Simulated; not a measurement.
# Structure of V₃Sn

V₃Sn (space group P6₃/mmc, No. 194), with a = 5.588 Å and c = 4.511 Å. This is the relaxed structure, by r²SCAN with rVV10 dispersion.

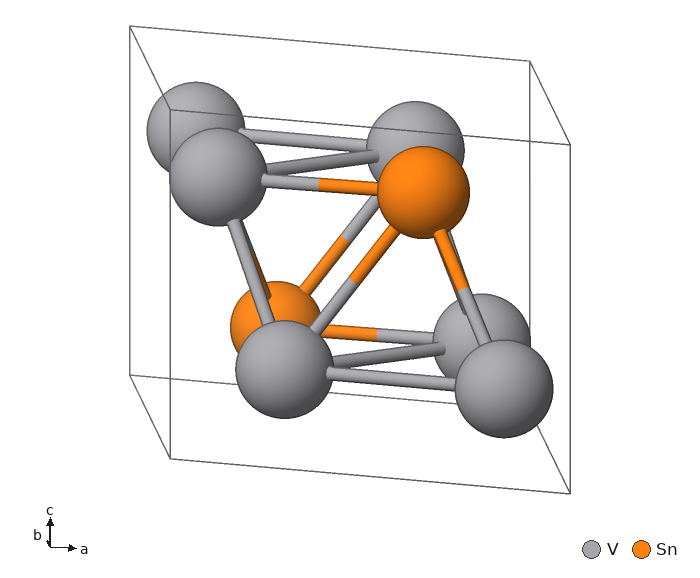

The frame is the conventional cell.

Around each V lie eight V and four Sn, at the corners of a distorted anticuboctahedron, 2.53–3.06 Å away. Each Sn has twelve V neighbours, 2.80–2.87 Å away, at the corners of an anticuboctahedron.

The conventional cell holds 2 formula units in 122.0 Å³, which makes a density of 7.39 g/cm³. The relaxed cell's volume is 4.6 % smaller than the measured one.

Cost of the run (cell relaxation, r2SCAN+rVV10, spin-polarised, V3Sn, 8 atoms, k-mesh 7×7×7, cutoff 500 eV): 91 s of wall time on 8 threads of Arm Neoverse V2, shared host.
